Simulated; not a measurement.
# Density of states of BaS by PBEsol and LDA

BaS in the cubic space group Fm3̄m, with a = 6.388 Å. The same cell was run with PBEsol and LDA. Each set counts from its own valence-band top. Curves are smoothed (Gaussian, σ = 0.1 eV).

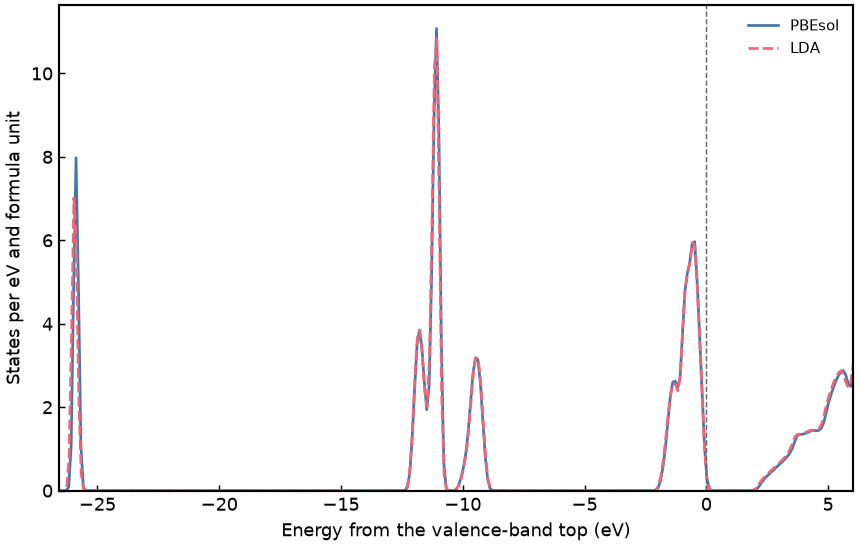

Means are taken over the group of filled bands that holds most of a shell.

| level | gap (eV) | mean energy of filled Ba 5s (eV) | mean energy of filled S 3p (eV) |
| --- | --- | --- | --- |
| PBEsol | 2.08 | −25.88 | −0.76 |
| LDA | 2.01 | −25.93 | −0.77 |

The gap is 0.07 eV wider with PBEsol. The mean energies in the table differ by less than 0.1 eV.

Values given without a source come from calculations.

Run times and hardware (SCF, bands and DOS, BaS, 2 atoms, k-mesh 8×8×8, cutoff 420 eV, dense mesh 14×14×14), all on 4 threads of Intel Xeon at 2.60GHz (Ice Lake), shared host:

| level | wall time |
| --- | --- |
| PBEsol | 2.1 s |
| LDA | 2.1 s |
